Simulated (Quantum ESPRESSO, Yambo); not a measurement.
Related calculations, starting from SiC (F-43m).

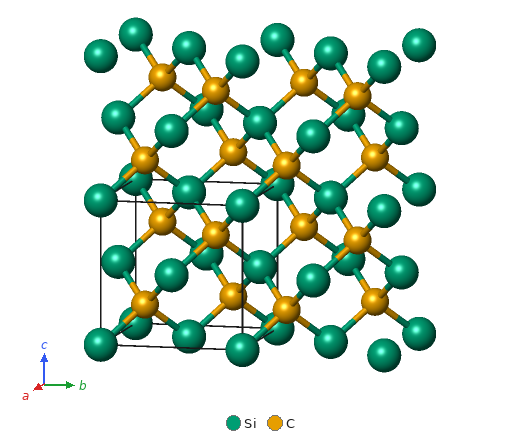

The structure (silicon teal, carbon orange). Bonds to atoms that aren't drawn are left out. 1×2×2 conventional cells are drawn. Some periodic images of atoms are drawn too.

```xyz
2
Lattice="0.0000 2.1790 2.1790 2.1790 0.0000 2.1790 2.1790 2.1790 0.0000" Properties=species:S:1:pos:R:3 pbc="T T T"
Si    0.0000    0.0000    0.0000
C     1.0895    1.0895    1.0895
```

The cell and positions come from the Crystallography Open Database and are kept as given unless a step says otherwise.

Binding of the lowest exciton below the direct gap on several meshes. The term is the screened Coulomb energy of one cell of the mesh. Program: Yambo 5.3.0.

```
     run  mesh cell's Coulomb term (eV)  binding (eV)
12×12×12                         0.1865         0.176
   8×8×8                         0.2742         0.251
   6×6×6                         0.3445         0.311
   4×4×4                         0.4199         0.370
```

Question: Fit the values against the mesh cell's Coulomb term by a straight line and predict the withheld run, 10×10×10 (mesh cell's Coulomb term = 0.2229). How good is the prediction?

Least squares: the means are x = 0.3063 and y = 0.277 eV; Σ(x − x̄)(y − ȳ) = 0.02481 and Σ(x − x̄)² = 0.02975, so the slope is 0.8337.

binding: 0.022 +0.8337 x eV, with an r.m.s. residual of 0.001 eV. It predicts 0.208 eV; the run gave 0.207 eV, a miss of −0.001 eV, 1 % of the range of the series. The prediction is good.

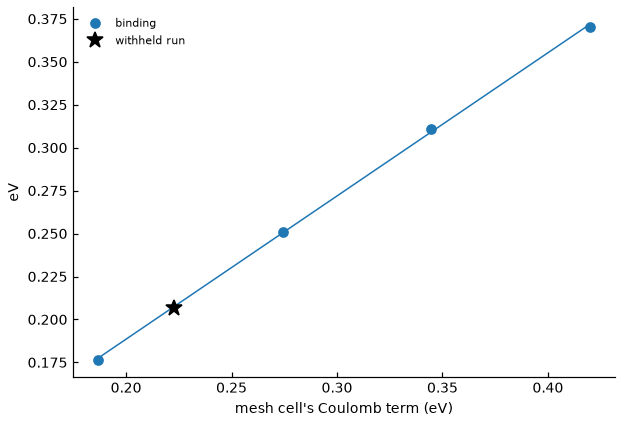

The fit and the withheld run.

The binding follows the mesh's own term while the mesh is too coarse to resolve the exciton, and levels off only beyond that, so no converged binding can be read from this line.

Limits: not at the basis limit; coarse k mesh.

Measured cost of this study's runs, whether or not they are used above (PBE, SiC, 2 atoms, cutoff 74 Ry), all on 8 MPI ranks of Arm Neoverse V1, shared host:

| program | run | k-mesh | bands | wall time |
| --- | --- | --- | --- | --- |
| Quantum ESPRESSO's pw.x | SCF | 8×8×8 | – | 1.7 s |
| Quantum ESPRESSO's pw.x | states at fixed density | 6×6×6 | 12 | 0.96 s |
| Quantum ESPRESSO's pw.x | states at fixed density | 8×8×8 | 12 | 1.2 s |
| Quantum ESPRESSO's pw.x | states at fixed density | 10×10×10 | 12 | 6.8 s |
| Quantum ESPRESSO's pw.x | states at fixed density | 12×12×12 | 12 | 2.1 s |

Each time is that of one step. Some steps read the files of earlier runs, which need not all be listed here.

[Paths, hosts, dates, memory and timing lines, banners, echoed tables and standing remarks are left out of the program output.]

[Logs are printed without paths, hosts, clocks, repeated set-up lines and the standing remarks that a program may print on its own settings, such as how far it seeks lower states.]

[Runs of the session that timed out or met a known fault of the program may be left out.]

[Hosts, paths, dates, database ids (printed as entryN), source tags and the programs' standing remarks are cut or masked in the printed files.]

[This study's Quantum ESPRESSO runs used version 7.5.]
